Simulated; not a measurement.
**C₂H₅NTe: one molecule under many settings**

How do the results and run time of C₂H₅NTe respond when the settings are drawn wide?

Method: the settings change from run to run; program: unnamed code, Gaussian basis.

### Step 1. The geometry

The structure was relaxed beforehand with PBE0-D4 in a triple-zeta def2 set. Te takes a core potential in def2 sets; no spin-orbit term is included.

9 atoms, charge 0, spin multiplicity 1.

Atoms are counted from 1 here; the program's logs count them from 0.

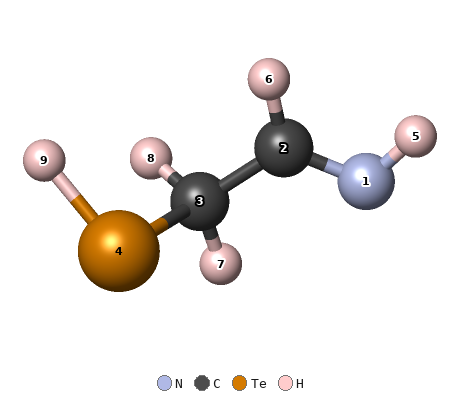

The structure; nitrogen light blue, carbon dark grey, tellurium orange, hydrogen pink; atoms are numbered from 1 in the order of the file.

### Step 2. wB97M-V/x2c-TZVPPall

This run has charge +1, multiplicity 2, atoms shaken by 0.08 Å.

Input file in.yaml:

```yaml
crystal:
  periodic: [false, false, false]
  atoms:
    - {symbol: N, position_ang: [-1.288548, 0.005141, 1.260366]}
    - {symbol: C, position_ang: [-0.744233, 0.001190, 0.268874]}
    - {symbol: C, position_ang: [0.555331, 0.610619, -0.193352]}
    - {symbol: Te, position_ang: [2.297220, -0.796083, -0.027396]}
    - {symbol: H, position_ang: [-2.418460, -0.306535, 1.502868]}
    - {symbol: H, position_ang: [-1.017812, -0.700944, -0.361615]}
    - {symbol: H, position_ang: [0.809765, 1.416925, 0.587259]}
    - {symbol: H, position_ang: [0.493183, 1.002957, -1.255282]}
    - {symbol: H, position_ang: [1.976468, -1.137483, -1.756211]}
basis:
  gaussian: {orbitals: x2c-TZVPPall}
total_charge: 1
magnetization: {spin_polarized: true, initial_magnetization: 1}
hamiltonian: {xc: {name: wB97M-V}}
output: {forces: true}
```

Run with:

```bash
$ dft run in.yaml --threads 4 --pin off --events-out ev --progress --plain --max-ram 10444MiB
```

Standard output, cut to the lines that bear on the results:

```text
Functional definition: wB97M-V
  name "wB97M-V"
  cite "Mardirossian & Head-Gordon, J. Chem. Phys. 144, 214110 (2016) doi:10.1063/1.4952647"
  cite "Becke, J. Chem. Phys. 107, 8554 (1997) doi:10.1063/1.475007"
  cite "Vydrov & Van Voorhis, J. Chem. Phys. 133, 244103 (2010) doi:10.1063/1.3521275"
  # Of w^i u^j: cxij and so on, Table III.
[...]
  gx(w, u) = 1 - cx + cx01*u + cx10*w
  gss(w, u) = css00 + css04*u^4 + css10*w + css20*w^2 + css43*w^4*u^3
  gos(w, u) = cos00 + cos10*w + (cos20 + cos21*u)*w^2 + (cos60 + cos61*u)*w^6
[...]
      + integral(e_c_pw_mod_opposite_spin*gos(b97_w_opposite, b97_u_opposite)) + vv10(b, c)
1393 factors; their error is unknown
287 factors; integrals over basis functions are off by at most 9.4e-6 eV
[...]
mean field -188494.37159142 eV, -6927.0403899106 hartree, gradient 3.0e-6 eV, S^2 0.755799; 2 other end points of the search recorded, 0 dependent functions left out
[...]
reference -188494.37163529 eV, -6927.0403915228 hartree; 38, 37 occupied and 185, 186 virtual orbitals, 1393 factors
Total energy: -188494.37163529 eV, -6927.0403915228 hartree
Relativity: scalar
Atom 0 at    -1.288548     0.005141     1.260366 Å, force    -9.051347     2.101624    13.386000 eV/Å
Atom 1 at    -0.744233     0.001190     0.268874 Å, force     5.491674    -0.963598    -8.342522 eV/Å
Atom 2 at     0.555331     0.610619    -0.193352 Å, force     1.735703     2.163896     1.565864 eV/Å
Atom 3 at     2.297220    -0.796083    -0.027396 Å, force    -1.735183     0.632383    -2.166406 eV/Å
Atom 4 at    -2.418460    -0.306535     1.502868 Å, force     4.645584     0.475823    -1.433679 eV/Å
Atom 5 at    -1.017812    -0.700944    -0.361615 Å, force    -1.797575    -2.963828    -4.681152 eV/Å
Atom 6 at     0.809765     1.416925     0.587259 Å, force    -0.125032    -0.900927    -1.457065 eV/Å
Atom 7 at     0.493183     1.002957    -1.255282 Å, force     0.242225    -0.610423     1.414254 eV/Å
Atom 8 at     1.976468    -1.137483    -1.756211 Å, force     0.593951     0.065051     1.714707 eV/Å
Dipole moment:    -0.219050    -0.053923    -0.316135 e Å
```

It took 77 s on 4 threads of Arm Neoverse V1, shared host; peak memory 1.6 GiB.

Largest force 16.295 eV/Å, ⟨S²⟩ 0.756.

### Step 3. CAM-B3LYP/def2-mTZVP

Options: multiplicity 3.

Input file in.yaml:

```yaml
crystal:
  periodic: [false, false, false]
  atoms:
    - {symbol: N, position_ang: [-1.377955, 0.265865, 1.321524]}
    - {symbol: C, position_ang: [-0.815705, -0.034439, 0.228822]}
    - {symbol: C, position_ang: [0.480601, 0.573850, -0.150318]}
    - {symbol: Te, position_ang: [2.057159, -0.905465, -0.057613]}
    - {symbol: H, position_ang: [-2.249427, -0.248742, 1.437110]}
    - {symbol: H, position_ang: [-1.226215, -0.759848, -0.485639]}
    - {symbol: H, position_ang: [0.753763, 1.368999, 0.540990]}
    - {symbol: H, position_ang: [0.489084, 0.944312, -1.174693]}
    - {symbol: H, position_ang: [1.977194, -1.250932, -1.677282]}
basis:
  gaussian: {orbitals: def2-mTZVP}
magnetization: {spin_polarized: true, initial_magnetization: 2}
hamiltonian: {xc: {name: CAM-B3LYP}}
output: {forces: true}
```

Same command.

Standard output, cut to the lines that bear on the results:

```text
Functional definition: CAM-B3LYP
  name "CAM-B3LYP"
  cite "Yanai, Tew & Handy, Chem. Phys. Lett. 393, 51 (2004) doi:10.1016/j.cplett.2004.06.011"
  cite "Iikura, Tsuneda, Yanai & Hirao, J. Chem. Phys. 115, 3540 (2001) doi:10.1063/1.1383587"
  cite "Becke, Phys. Rev. A 38, 3098 (1988) doi:10.1103/PhysRevA.38.3098"
  cite "Lee, Yang & Parr, Phys. Rev. B 37, 785 (1988) doi:10.1103/PhysRevB.37.785"
  cite "Vosko, Wilk & Nusair, Can. J. Phys. 58, 1200 (1980) doi:10.1139/p80-159"
[...]
  # Exact exchange under (alpha + beta erf(omega r))/r, Becke's under what is left of 1/r.
[...]
1103 factors; integrals over basis functions are off by at most 1.0e-3 eV
300 factors; integrals over basis functions are off by at most 3.0e-5 eV
[...]
mean field -10933.31639172 eV, -401.7919665276 hartree, gradient 7.4e-6 eV, S^2 2.008622; 2 other end points of the search recorded, 0 dependent functions left out
[...]
Total energy: -10933.31651492 eV, -401.7919710552 hartree
Atom 0 at    -1.377955     0.265865     1.321524 Å, force    -0.221547    -0.099414     0.549941 eV/Å
Atom 1 at    -0.815705    -0.034439     0.228822 Å, force     0.624839     0.541225    -0.808323 eV/Å
Atom 2 at     0.480601     0.573850    -0.150318 Å, force    -2.286219     1.365705    -0.940897 eV/Å
Atom 3 at     2.057159    -0.905465    -0.057613 Å, force     2.889069    -2.025336     2.083825 eV/Å
Atom 4 at    -2.249427    -0.248742     1.437110 Å, force    -0.086020    -0.077909     0.075253 eV/Å
Atom 5 at    -1.226215    -0.759848    -0.485639 Å, force    -0.051311     0.033234     0.055291 eV/Å
Atom 6 at     0.753763     1.368999     0.540990 Å, force     0.087469    -0.160103     0.050523 eV/Å
Atom 7 at     0.489084     0.944312    -1.174693 Å, force    -0.162486     0.015760    -0.045772 eV/Å
Atom 8 at     1.977194    -1.250932    -1.677282 Å, force    -0.793795     0.406839    -1.019841 eV/Å
Dipole moment:     0.042639    -0.192926    -0.430415 e Å
```

Run time: 4.3 s. Hardware: 4 threads of Arm Neoverse V1, shared host.

Largest force 4.098 eV/Å, dipole 2.27 D, ⟨S²⟩ 2.009.

### Step 4. PBE/ANO-RCC-VTZP

Set apart from the defaults: charge +1, multiplicity 2, D3(BJ) with three-body dispersion, the search for lower states set to light.

Changes to in.yaml since step 3:

```diff
@@ -13,5 +13,7 @@
 basis:
-  gaussian: {orbitals: def2-mTZVP}
-magnetization: {spin_polarized: true, initial_magnetization: 2}
-hamiltonian: {xc: {name: CAM-B3LYP}}
+  gaussian: {orbitals: ANO-RCC-VTZP}
+total_charge: 1
+magnetization: {spin_polarized: true, initial_magnetization: 1}
+hamiltonian: {xc: {name: PBE}, dispersion: d3bjatm}
+scf: {lower_state_search: light}
 output: {forces: true}
```

The command is unchanged.

Standard output, cut to the lines that bear on the results:

```text
Functional definition: PBE
  name "PBE"
  cite "Perdew, Burke & Ernzerhof, Phys. Rev. Lett. 77, 3865 (1996) doi:10.1103/PhysRevLett.77.3865"
  parent pbe
[...]
1555 factors; their error is unknown
[...]
mean field -188491.03551986 eV, -6926.9177915423 hartree, gradient 2.0e-5 eV, S^2 0.753096; 2 other end points of the search recorded, 0 dependent functions left out
[...]
reference -188491.03557315 eV, -6926.9177935007 hartree; 38, 37 occupied and 190, 191 virtual orbitals, 1555 factors
Total energy: -188491.23786212 eV, -6926.9252274832 hartree
Relativity: scalar
Atom 0 at    -1.377955     0.265865     1.321524 Å, force     0.395689    -0.418891    -0.348546 eV/Å
Atom 1 at    -0.815705    -0.034439     0.228822 Å, force    -0.524261    -0.258196     0.287966 eV/Å
Atom 2 at     0.480601     0.573850    -0.150318 Å, force     0.641852     0.328116    -0.280455 eV/Å
Atom 3 at     2.057159    -0.905465    -0.057613 Å, force     0.138729     0.184661     0.421152 eV/Å
Atom 4 at    -2.249427    -0.248742     1.437110 Å, force    -0.595873     0.175594     0.354323 eV/Å
Atom 5 at    -1.226215    -0.759848    -0.485639 Å, force    -0.140908    -0.037735    -0.080423 eV/Å
Atom 6 at     0.753763     1.368999     0.540990 Å, force     0.140989     0.110474     0.223468 eV/Å
Atom 7 at     0.489084     0.944312    -1.174693 Å, force    -0.010326     0.021433    -0.249134 eV/Å
Atom 8 at     1.977194    -1.250932    -1.677282 Å, force    -0.045892    -0.105457    -0.328352 eV/Å
Dipole moment:    -0.288978    -0.061836    -0.344649 e Å
```

Run time: 16 s. Hardware: 4 threads of Arm Neoverse V1, shared host; peak memory 0.59 GiB.

Largest force 0.773 eV/Å, ⟨S²⟩ 0.753.

### Step 5. r2SCAN50/def2-mTZVPP

Set apart from the defaults: atoms shaken by 0.03 Å, a grid of angular degree 23.

Input file in.yaml:

```yaml
crystal:
  periodic: [false, false, false]
  atoms:
    - {symbol: N, position_ang: [-1.377029, 0.289133, 1.339357]}
    - {symbol: C, position_ang: [-0.797954, -0.059404, 0.219354]}
    - {symbol: C, position_ang: [0.508288, 0.563571, -0.147883]}
    - {symbol: Te, position_ang: [2.076415, -0.921562, -0.082282]}
    - {symbol: H, position_ang: [-2.294027, -0.188757, 1.464094]}
    - {symbol: H, position_ang: [-1.203885, -0.754720, -0.477629]}
    - {symbol: H, position_ang: [0.756939, 1.351432, 0.521935]}
    - {symbol: H, position_ang: [0.472109, 0.900693, -1.135997]}
    - {symbol: H, position_ang: [1.900278, -1.308235, -1.676427]}
basis:
  gaussian: {orbitals: def2-mTZVPP, final_grid: {core_spheres: 8, valence_spheres: 7, degree: 23}}
hamiltonian: {xc: {name: r2SCAN50}}
```

Same command.

Standard output, cut to the lines that bear on the results:

```text
Functional definition: r2SCAN50
  name "r2SCAN50"
  cite "Bursch, Neugebauer, Ehlert & Grimme, J. Chem. Phys. 156, 134105 (2022) doi:10.1063/5.0086040"
  cite "Furness, Kaplan, Ning, Perdew & Sun, J. Phys. Chem. Lett. 11, 8208 (2020) doi:10.1021/acs.jpclett.0c02405"
  cite "Furness, Kaplan, Ning, Perdew & Sun, J. Phys. Chem. Lett. 11, 9248 (2020) doi:10.1021/acs.jpclett.0c03077"
  parent r2scan
[...]
1418 factors; their error is unknown
[...]
mean field -10937.21442319 eV, -401.9352165422 hartree, gradient 6.0e-5 eV, S^2 0.000000; 0 other end points of the search recorded, 0 dependent functions left out
reference -10937.21443003 eV, -401.9352167935 hartree; 24, 24 occupied and 99, 99 virtual orbitals, 1418 factors
Total energy: -10937.21443003 eV, -401.9352167935 hartree
```

Wall time 1.7 s (4 threads of Arm Neoverse V1, shared host).

### Step 6. BCCD(T)/def2-mTZVP

Set apart from the defaults: a grid of angular degree 11, correlated electrons set to outside_noble_gas.

Input file in.yaml:

```yaml
crystal:
  periodic: [false, false, false]
  atoms:
    - {symbol: N, position_ang: [-1.377955, 0.265865, 1.321524]}
    - {symbol: C, position_ang: [-0.815705, -0.034439, 0.228822]}
    - {symbol: C, position_ang: [0.480601, 0.573850, -0.150318]}
    - {symbol: Te, position_ang: [2.057159, -0.905465, -0.057613]}
    - {symbol: H, position_ang: [-2.249427, -0.248742, 1.437110]}
    - {symbol: H, position_ang: [-1.226215, -0.759848, -0.485639]}
    - {symbol: H, position_ang: [0.753763, 1.368999, 0.540990]}
    - {symbol: H, position_ang: [0.489084, 0.944312, -1.174693]}
    - {symbol: H, position_ang: [1.977194, -1.250932, -1.677282]}
basis:
  gaussian: {orbitals: def2-mTZVP, final_grid: {core_spheres: 5, valence_spheres: 4, degree: 11}}
hamiltonian: {xc: {name: HF}}
correlation: {method: bccd_t, electrons: outside_noble_gas}
```

Same command.

Standard output, cut to the lines that bear on the results:

```text
Functional definition: HF
  name "HF"
  cite "Fock, Z. Phys. 61, 126 (1930) doi:10.1007/BF01340294"
  parent pbe
[...]
1103 factors; integrals over basis functions are off by at most 1.0e-3 eV
[...]
mean field -10887.05115988 eV, -400.0917506173 hartree, gradient 2.6e-6 eV, S^2 0.000000; 0 other end points of the search recorded, 0 dependent functions left out
12 core orbitals not correlated: weight in the atoms' cores, before any rotation towards them, 1.000 or more for the frozen orbitals, at most 0.000 for the correlated occupied ones
reference -10887.05115988 eV, -400.0917506173 hartree; 12, 12 occupied and 84, 84 virtual orbitals, 1103 factors
second order -14.73584590 eV of doubles, -0.00000000 eV of singles
cycle   1  -15.19708904 eV  change   -4.6e-1 eV  update   1.0e-1
[...]
cycle  10  -15.76954626 eV  change    9.1e-6 eV  update   1.3e-5
perturbative correction -0.67576242 eV, -0.0248338109 hartree
Total energy: -10903.49646856 eV, -400.6961045643 hartree
```

Run time: 4.9 s. Hardware: 4 threads of Arm Neoverse V1, shared host; peak memory 0.61 GiB.

### Step 7. PBEsol/def2-SVP

Options: charge -1, multiplicity 2, high accuracy.

Changes to in.yaml since step 6:

```diff
@@ -13,4 +13,7 @@
 basis:
-  gaussian: {orbitals: def2-mTZVP, final_grid: {core_spheres: 5, valence_spheres: 4, degree: 11}}
-hamiltonian: {xc: {name: HF}}
-correlation: {method: bccd_t, electrons: outside_noble_gas}
+  gaussian: {orbitals: def2-SVP}
+total_charge: -1
+magnetization: {spin_polarized: true, initial_magnetization: 1}
+hamiltonian: {xc: {name: PBEsol}}
+accuracy: high
+output: {forces: true}
```

Launched as before.

Standard output, cut to the lines that bear on the results:

```text
Functional definition: PBEsol
  name "PBEsol"
  cite "Perdew et al., Phys. Rev. Lett. 100, 136406 (2008) doi:10.1103/PhysRevLett.100.136406"
  cite "Perdew, Burke & Ernzerhof, Phys. Rev. Lett. 77, 3865 (1996) doi:10.1103/PhysRevLett.77.3865"
  parent pbesol
[...]
2335 factors; integrals over basis functions are off by at most 3.6e-9 eV
[...]
mean field -10906.95326392 eV, -400.8231394506 hartree, gradient 2.9e-8 eV, S^2 0.751068; 1 other end points of the search recorded, 0 dependent functions left out
[...]
reference -10906.95326712 eV, -400.8231395683 hartree; 25, 24 occupied and 68, 69 virtual orbitals, 2335 factors
Total energy: -10906.95326712 eV, -400.8231395683 hartree
Atom 0 at    -1.377955     0.265865     1.321524 Å, force    -0.987791     1.058069     3.020481 eV/Å
Atom 1 at    -0.815705    -0.034439     0.228822 Å, force     1.789488     0.984432    -2.539766 eV/Å
Atom 2 at     0.480601     0.573850    -0.150318 Å, force    -2.651600     0.180610    -0.468137 eV/Å
Atom 3 at     2.057159    -0.905465    -0.057613 Å, force     2.922342    -1.892787     1.694256 eV/Å
Atom 4 at    -2.249427    -0.248742     1.437110 Å, force    -0.534865    -0.578916     0.109188 eV/Å
Atom 5 at    -1.226215    -0.759848    -0.485639 Å, force    -0.176459    -0.595880    -0.620574 eV/Å
Atom 6 at     0.753763     1.368999     0.540990 Å, force     0.208583     0.450904     0.503973 eV/Å
Atom 7 at     0.489084     0.944312    -1.174693 Å, force     0.012080     0.190240    -0.685889 eV/Å
Atom 8 at     1.977194    -1.250932    -1.677282 Å, force    -0.581778     0.203327    -1.013532 eV/Å
Dipole moment:     0.160304    -0.160651    -0.325778 e Å
```

Run time: 5.5 s. Hardware: 4 threads of Arm Neoverse V1, shared host.

Largest force 3.872 eV/Å, ⟨S²⟩ 0.751.

### Step 8. revPBE/def2-TZVPD

Changes to in.yaml since step 7:

```diff
@@ -13,7 +13,4 @@
 basis:
-  gaussian: {orbitals: def2-SVP}
-total_charge: -1
-magnetization: {spin_polarized: true, initial_magnetization: 1}
-hamiltonian: {xc: {name: PBEsol}}
-accuracy: high
+  gaussian: {orbitals: def2-TZVPD}
+hamiltonian: {xc: {name: revPBE}}
 output: {forces: true}
```

The command is unchanged.

Standard output, cut to the lines that bear on the results:

```text
Functional definition: revPBE
  name "revPBE"
  cite "Zhang & Yang, Phys. Rev. Lett. 80, 890 (1998) doi:10.1103/PhysRevLett.80.890"
  cite "Perdew, Burke & Ernzerhof, Phys. Rev. Lett. 77, 3865 (1996) doi:10.1103/PhysRevLett.77.3865"
[...]
1231 factors; their error is unknown
[...]
mean field -10939.72696260 eV, -402.0275506624 hartree, gradient 1.6e-5 eV, S^2 0.000000; 0 other end points of the search recorded, 0 dependent functions left out
[...]
reference -10939.72703302 eV, -402.0275532503 hartree; 24, 24 occupied and 191, 191 virtual orbitals, 1231 factors
Total energy: -10939.72703302 eV, -402.0275532503 hartree
Atom 0 at    -1.377955     0.265865     1.321524 Å, force    -0.225275     0.461228     0.988792 eV/Å
Atom 1 at    -0.815705    -0.034439     0.228822 Å, force     0.257201    -0.223746    -0.686057 eV/Å
Atom 2 at     0.480601     0.573850    -0.150318 Å, force    -0.047038     0.192049    -0.068536 eV/Å
Atom 3 at     2.057159    -0.905465    -0.057613 Å, force     0.412700    -0.270761     0.295933 eV/Å
Atom 4 at    -2.249427    -0.248742     1.437110 Å, force    -0.387107    -0.201423     0.081759 eV/Å
Atom 5 at    -1.226215    -0.759848    -0.485639 Å, force    -0.111351    -0.204354    -0.224186 eV/Å
Atom 6 at     0.753763     1.368999     0.540990 Å, force     0.093395     0.212983     0.160109 eV/Å
Atom 7 at     0.489084     0.944312    -1.174693 Å, force     0.015886     0.100051    -0.259849 eV/Å
Atom 8 at     1.977194    -1.250932    -1.677282 Å, force    -0.008411    -0.066027    -0.287965 eV/Å
Dipole moment:    -0.090447    -0.097507    -0.344118 e Å
```

It took 2.5 s on 4 threads of Arm Neoverse V1, shared host.

Largest force 1.114 eV/Å, dipole 1.77 D.

### Step 9. RPBE/def2-TZVPD

Set apart from the defaults: atoms shaken by 0.08 Å, a grid of angular degree 23, D4 dispersion.

Input file in.yaml:

```yaml
crystal:
  periodic: [false, false, false]
  atoms:
    - {symbol: N, position_ang: [-1.246441, 0.384639, 1.364788]}
    - {symbol: C, position_ang: [-0.700210, -0.198919, 0.239354]}
    - {symbol: C, position_ang: [0.546552, 0.584720, -0.021146]}
    - {symbol: Te, position_ang: [2.144104, -0.916733, -0.096764]}
    - {symbol: H, position_ang: [-2.288480, -0.293141, 1.473483]}
    - {symbol: H, position_ang: [-1.211203, -0.785013, -0.493473]}
    - {symbol: H, position_ang: [0.823465, 1.450405, 0.554547]}
    - {symbol: H, position_ang: [0.575863, 0.898663, -1.174683]}
    - {symbol: H, position_ang: [2.139012, -1.280905, -1.633151]}
basis:
  gaussian: {orbitals: def2-TZVPD, final_grid: {core_spheres: 8, valence_spheres: 7, degree: 23}}
hamiltonian: {xc: {name: RPBE}, dispersion: d4}
```

The command is unchanged.

Standard output:

```text
Functional definition: RPBE
  name "RPBE"
  cite "Hammer, Hansen & Nørskov, Phys. Rev. B 59, 7413 (1999) doi:10.1103/PhysRevB.59.7413"
  cite "Perdew, Burke & Ernzerhof, Phys. Rev. Lett. 77, 3865 (1996) doi:10.1103/PhysRevLett.77.3865"
  parameter kappa = 0.804
  parameter beta = 0.06672455060314922
  exchange = rpbe_x(kappa = kappa, mu = beta*pi^2/3)
  correlation = pbe_c(beta = beta)
1231 factors; their error is unknown
mean field evaluation 1: about -10908.4307 eV, gradient 1.1e2 eV
mean field evaluation 2: about -10354.0558 eV, gradient 3.2e2 eV
mean field evaluation 4: about -10938.1390 eV, gradient 2.6e1 eV
mean field evaluation 8: about -10939.8893 eV, gradient 9.0e-1 eV
mean field evaluation 16: about -10939.8569 eV, gradient 4.4e-3 eV
mean field -10939.85692540 eV, -402.0323267072 hartree, gradient 6.0e-5 eV, S^2 0.000000; 0 other end points of the search recorded, 0 dependent functions left out
reference -10939.85698203 eV, -402.0323287883 hartree; 24, 24 occupied and 191, 191 virtual orbitals, 1231 factors
Total energy: -10940.55519664 eV, -402.0579877018 hartree
```

It took 1.4 s on 4 threads of Arm Neoverse V1, shared host.

### Step 10. The runs in one table

```
               level  charge  multiplicity  geometry  functions  energy (eV)   time
wB97M-V/x2c-TZVPPall       1             2    shaken        223  -188494.372   77 s
CAM-B3LYP/def2-mTZVP       0             3   relaxed        108   -10933.317  4.3 s
    PBE/ANO-RCC-VTZP       1             2   relaxed        228  -188491.238   16 s
r2SCAN50/def2-mTZVPP       0             1    shaken        123   -10937.214  1.7 s
  BCCD(T)/def2-mTZVP       0             1   relaxed        108   -10903.496  4.9 s
     PBEsol/def2-SVP      -1             2   relaxed         93   -10906.953  5.5 s
   revPBE/def2-TZVPD       0             1   relaxed        215   -10939.727  2.5 s
     RPBE/def2-TZVPD       0             1    shaken        215   -10940.555  1.4 s
```

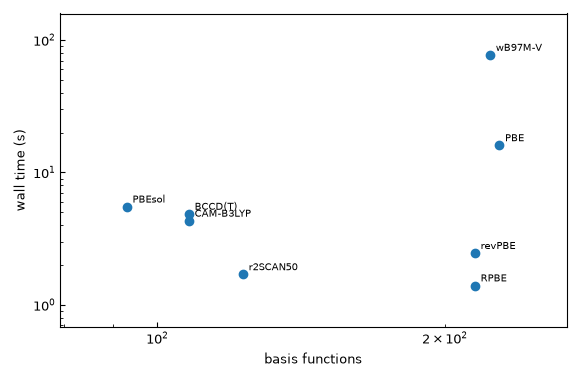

Wall time against the number of basis functions (shared host).

### Step 11. Outcome

| quantity | value |
| --- | --- |
| runs | 8 |
| quickest | RPBE/def2-TZVPD, 1.4 s |
| slowest | wB97M-V/x2c-TZVPPall, 77 s |
| spread of total energies, same state and geometry | 36.2 eV |

What this shows: wB97M-V/x2c-TZVPPall took 55 times as long as RPBE/def2-TZVPD. The jobs differ in tasks and options as well as level. The totals spread over 36 eV; they can't be compared across methods or bases. At the PBE0-D4/def2-TZVP geometry and in the same state, the sound runs without point charges leave forces up to 1.11 eV/Å (revPBE/def2-TZVPD).
